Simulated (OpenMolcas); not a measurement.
## Multiconfigurational calculation, with input and output: Co⁴⁺

Co⁴⁺, among 6 point charges of −1.6 e at 1.74 Å, tetragonal octahedron (D4h), axial distortion 1.06, whose field is part of the energies. Computed at this level: state-averaged SS-CASPT2, IPEA shift 0.25, imaginary shift 0.1 hartree, closed shells 3s 3p correlated, active space 5 electrons in the shell 3d, basis ANO-RCC-VDZP, DKH2 scalar Hamiltonian, spin-orbit coupling by RASSI with atomic mean-field integrals (OpenMolcas).

## Input file
```
&GATEWAY
Coord
1

Co 0.0 0.0 0.0
Basis=ANO-RCC-VDZP
Group=XYZ
NoMove
AngMom=0.0 0.0 0.0
AMFI
XField
3 Angstrom 0
1.740000 0.000000 0.000000 -1.600000
0.000000 1.740000 0.000000 -1.600000
0.000000 0.000000 1.844400 -1.600000
&SEWARD
&RASSCF
FileOrb=start.orb
Symmetry=1
Spin=6
nActEl=5 0 0
Inactive=3 6
Ras2=5 0
CIRoot=1 1 1
SDav=1
CIMx=300
Iter=120 100
PrWF=0.3
OrbListing=Nothing
MaxOrb=0
>>> COPY $Project.JobIph JOB001
&RASSCF
FileOrb=start.orb
Symmetry=1
Spin=4
nActEl=5 0 0
Inactive=3 6
Ras2=5 0
CIRoot=24 24 1
SDav=24
CIMx=300
Iter=120 100
PrWF=0.3
OrbListing=Nothing
MaxOrb=0
>>> COPY $Project.JobIph JOB002
&RASSCF
FileOrb=start.orb
Symmetry=1
Spin=2
nActEl=5 0 0
Inactive=3 6
Ras2=5 0
CIRoot=75 75 1
SDav=75
CIMx=300
Iter=120 100
PrWF=0.3
OrbListing=Nothing
MaxOrb=0
>>> COPY $Project.JobIph JOB003
&RASSI
NrOfJobIphs=3 1 24 75
1
1 2 3 4 5 6 7 8 9 10 11 12 13 14 15 16 17 18 19 20 21 22 23 24
1 2 3 4 5 6 7 8 9 10 11 12 13 14 15 16 17 18 19 20 21 22 23 24 25 26 27
28 29 30 31 32 33 34 35 36 37 38 39 40 41 42 43 44 45 46 47 48 49 50 51
52 53 54 55 56 57 58 59 60 61 62 63 64 65 66 67 68 69 70 71 72 73 74 75
IphNames
JOB001
JOB002
JOB003
EJob
SpinOrbit
DIPRint=1.0
SOCoupling=1000.0
Subsets=2
Property=9
'ANGMOM' 1 'ANGMOM' 2 'ANGMOM' 3 'MLTPL  1' 1 'MLTPL  1' 2 'MLTPL  1' 3
'AMFI' 1 'AMFI' 2 'AMFI' 3
SOProperty=3
'ANGMOM' 1 'ANGMOM' 2 'ANGMOM' 3
>>> COPY JOB001 $Project.JobIph
&CASPT2
Multistate=1 1
Frozen=2 3
IPEA=0.25
Imaginary=0.1
MaxIter=60
WThr=0.0 0.3 0.05
PrWF=0.5
NoMix
>>> COPY JOB002 $Project.JobIph
&CASPT2
Multistate=24 1 2 3 4 5 6 7 8 9 10 11 12 13 14 15 16 17 18 19 20 21 22
23 24
NoMult
Frozen=2 3
IPEA=0.25
Imaginary=0.1
MaxIter=60
WThr=0.0 0.3 0.05
PrWF=0.5
NoMix
>>> COPY JOB003 $Project.JobIph
&CASPT2
Multistate=75 1 2 3 4 5 6 7 8 9 10 11 12 13 14 15 16 17 18 19 20 21 22
23 24 25 26 27 28 29 30 31 32 33 34 35 36 37 38 39 40 41 42 43 44 45 46
47 48 49 50 51 52 53 54 55 56 57 58 59 60 61 62 63 64 65 66 67 68 69 70
71 72 73 74 75
NoMult
Frozen=2 3
IPEA=0.25
Imaginary=0.1
MaxIter=60
WThr=0.0 0.3 0.05
PrWF=0.5
NoMix
```

The file start.orb holds starting orbitals from an earlier step. A driver script formed the levels outside the program, from RASSI's spin-orbit matrix and the CASPT2 energies (for multi-state variants, the effective Hamiltonian), averaged over the components of each term or state. The log and the time are those of the CASPT2 step.

Command:
```bash
OMP_NUM_THREADS=1 MOLCAS_MEM=1689 MOLCAS_PROJECT=a pymolcas a.inp > a.log  # once for each step of the input, in one work folder
```

## Log (extracts)
```
--- CASPT2 ---
Orbital specifications:
      -----------------------

      Symmetry species                           1   2
                                                ag  au
      Frozen orbitals                            2   3
      Inactive orbitals                          1   3
      Active orbitals                            5   0
      Secondary orbitals                         7  13
      Deleted orbitals                           0   0
      Number of basis functions                 15  19
Type of calculation                        SS-CASPT2
      Fock operator                              state-specific
      IPEA shift                                 0.25
      Real shift                                 0.00
      Imaginary shift                            0.10
      The input orbitals will be transformed to quasi-canonical
Reference energy:       -1399.4955541069
      E2 (Non-variational):      -0.2491204818
      Shift correction:          -0.0000469327
      E2 (Variational):          -0.2491674144
      Total energy:           -1399.7447215213
      Residual norm:              0.0000009145
      Reference weight:           0.96865
      Contributions to the CASPT2 correlation energy
      Active & Virtual Only:         -0.0455281623
      One Inactive Excited:          -0.1314899996
      Two Inactive Excited:          -0.0721023199
::    CASPT2 Root  1     Total energy:  -1399.74472152
--- CASPT2 ---
Orbital specifications:
      -----------------------

      Symmetry species                           1   2
                                                ag  au
      Frozen orbitals                            2   3
      Inactive orbitals                          1   3
      Active orbitals                            5   0
      Secondary orbitals                         7  13
      Deleted orbitals                           0   0
      Number of basis functions                 15  19
Type of calculation                        SS-CASPT2
      Fock operator                              state-specific
      IPEA shift                                 0.25
      Real shift                                 0.00
      Imaginary shift                            0.10
      The input orbitals will be transformed to quasi-canonical
Reference energy:       -1399.3079944062
      E2 (Non-variational):      -0.2590017654
      Shift correction:          -0.0000537429
      E2 (Variational):          -0.2590555083
      Total energy:           -1399.5670499146
      Residual norm:              0.0000001508
      Reference weight:           0.96685
      Contributions to the CASPT2 correlation energy
      Active & Virtual Only:         -0.0489372670
      One Inactive Excited:          -0.1369205508
      Two Inactive Excited:          -0.0731439476
Reference energy:       -1399.3077084022
      E2 (Non-variational):      -0.2597604485
      Shift correction:          -0.0000537633
      E2 (Variational):          -0.2598142118
      Total energy:           -1399.5675226139
      Residual norm:              0.0000009501
      Reference weight:           0.96662
      Contributions to the CASPT2 correlation energy
      Active & Virtual Only:         -0.0491135889
      One Inactive Excited:          -0.1376884842
      Two Inactive Excited:          -0.0729583753
::    CASPT2 Root  1     Total energy:  -1399.56704991
::    CASPT2 Root  2     Total energy:  -1399.56752261
::    CASPT2 Root  3     Total energy:  -1399.56752262
::    CASPT2 Root  4     Total energy:  -1399.56405163
::    CASPT2 Root  5     Total energy:  -1399.56405163
::    CASPT2 Root  6     Total energy:  -1399.56312319
::    CASPT2 Root  7     Total energy:  -1399.56256569
::    CASPT2 Root  8     Total energy:  -1399.56215329
::    CASPT2 Root  9     Total energy:  -1399.56150968
::    CASPT2 Root 10     Total energy:  -1399.53809307
::    CASPT2 Root 11     Total energy:  -1399.53809307
::    CASPT2 Root 12     Total energy:  -1399.53387083
::    CASPT2 Root 13     Total energy:  -1399.52761148
::    CASPT2 Root 14     Total energy:  -1399.52761148
::    CASPT2 Root 15     Total energy:  -1399.52774944
::    CASPT2 Root 16     Total energy:  -1399.52682954
::    CASPT2 Root 17     Total energy:  -1399.52472886
::    CASPT2 Root 18     Total energy:  -1399.44834994
::    CASPT2 Root 19     Total energy:  -1399.44855212
::    CASPT2 Root 20     Total energy:  -1399.44855212
::    CASPT2 Root 21     Total energy:  -1399.44670797
::    CASPT2 Root 22     Total energy:  -1399.44365311
::    CASPT2 Root 23     Total energy:  -1399.44166087
::    CASPT2 Root 24     Total energy:  -1399.44166087
--- CASPT2 ---
Orbital specifications:
      -----------------------

      Symmetry species                           1   2
                                                ag  au
      Frozen orbitals                            2   3
      Inactive orbitals                          1   3
      Active orbitals                            5   0
      Secondary orbitals                         7  13
      Deleted orbitals                           0   0
      Number of basis functions                 15  19
Type of calculation                        SS-CASPT2
      Fock operator                              state-specific
      IPEA shift                                 0.25
      Real shift                                 0.00
      Imaginary shift                            0.10
      The input orbitals will be transformed to quasi-canonical
Reference energy:       -1399.2275499134
      E2 (Non-variational):      -0.2576672495
      Shift correction:          -0.0000530421
      E2 (Variational):          -0.2577202915
      Total energy:           -1399.4852702050
      Residual norm:              0.0000001221
      Reference weight:           0.96708
      Contributions to the CASPT2 correlation energy
      Active & Virtual Only:         -0.0466511769
      One Inactive Excited:          -0.1455542965
      Two Inactive Excited:          -0.0654617762
Reference energy:       -1399.2267781795
      E2 (Non-variational):      -0.2574891064
      Shift correction:          -0.0000530235
      E2 (Variational):          -0.2575421298
      Total energy:           -1399.4843203093
      Residual norm:              0.0000001329
      Reference weight:           0.96710
      Contributions to the CASPT2 correlation energy
      Active & Virtual Only:         -0.0464448082
      One Inactive Excited:          -0.1457945582
      Two Inactive Excited:          -0.0652497400
::    CASPT2 Root  1     Total energy:  -1399.48527020
::    CASPT2 Root  2     Total energy:  -1399.48432031
::    CASPT2 Root  3     Total energy:  -1399.48432031
::    CASPT2 Root  4     Total energy:  -1399.48329618
::    CASPT2 Root  5     Total energy:  -1399.48166638
::    CASPT2 Root  6     Total energy:  -1399.48158218
::    CASPT2 Root  7     Total energy:  -1399.48158218
::    CASPT2 Root  8     Total energy:  -1399.48254302
::    CASPT2 Root  9     Total energy:  -1399.48083693
::    CASPT2 Root 10     Total energy:  -1399.48083693
::    CASPT2 Root 11     Total energy:  -1399.47964929
::    CASPT2 Root 12     Total energy:  -1399.47961280
::    CASPT2 Root 13     Total energy:  -1399.47792579
::    CASPT2 Root 14     Total energy:  -1399.47180016
::    CASPT2 Root 15     Total energy:  -1399.46944289
::    CASPT2 Root 16     Total energy:  -1399.46944289
::    CASPT2 Root 17     Total energy:  -1399.46509727
::    CASPT2 Root 18     Total energy:  -1399.46393845
::    CASPT2 Root 19     Total energy:  -1399.45655893
::    CASPT2 Root 20     Total energy:  -1399.45655893
::    CASPT2 Root 21     Total energy:  -1399.45464554
::    CASPT2 Root 22     Total energy:  -1399.44945393
::    CASPT2 Root 23     Total energy:  -1399.44927340
::    CASPT2 Root 24     Total energy:  -1399.44927340
::    CASPT2 Root 25     Total energy:  -1399.44489505
::    CASPT2 Root 26     Total energy:  -1399.43073032
::    CASPT2 Root 27     Total energy:  -1399.43073032
::    CASPT2 Root 28     Total energy:  -1399.43040848
::    CASPT2 Root 29     Total energy:  -1399.42843769
::    CASPT2 Root 30     Total energy:  -1399.42554517
```

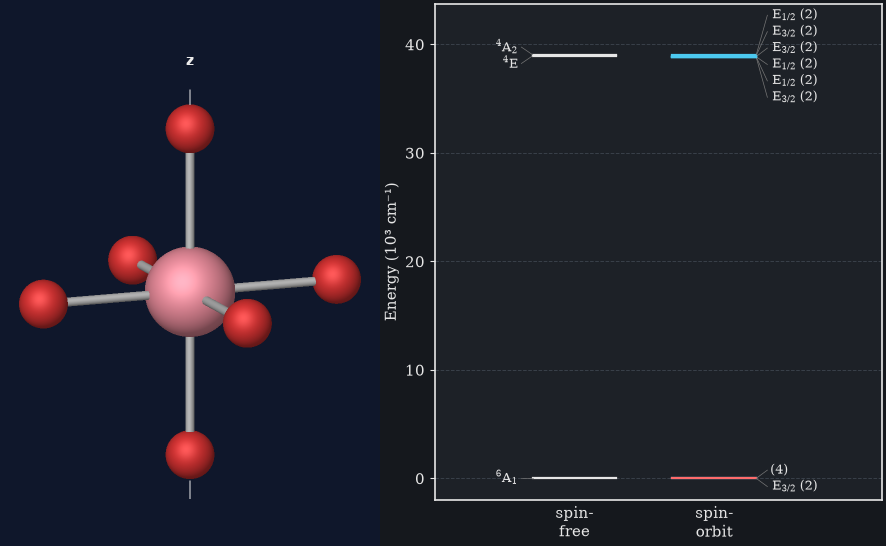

*Co⁴⁺ (3d⁵) among 6 point charges of −1.6 e at 1.74 Å, arranged as: tetragonal octahedron (D4h), axial distortion 1.06, with its levels. Labels give the representation in O, Td, D4 or D3 as the site allows (double group for half-integer spin) where it could be assigned and, in brackets, the degeneracy; spin-free states, where drawn, share the zero of the spin-orbit levels.*

The ground level is E₃/₂, a Kramers doublet, 100 % from states of spin multiplicity 6. Its principal g values are 0.05, 0.05 and 10.01, easy-axis. The next level lies at 0.099 cm⁻¹. The lowest spin-free state is ⁶A₁, from the free-ion S term.

## Key numbers

| quantity | value |
| --- | --- |
| outcome | converged |
| energy of the lowest spin-free term | −1399.74472 hartree |
| energy of the lowest spin-orbit level | −1399.74497 hartree |
| CASPT2 correlation energy | −0.2492 hartree |
| largest spread among components of a term | 0.0 cm⁻¹ |
| lowest reference weight | 0.959 |
| hardware | 1 CPU thread, shared host |
| wall time | 5.3 s |

## Remarks

Caveats: point charges lack covalency, field too small at true ligand charges; small active space favours high spin, ground spin may be wrong.
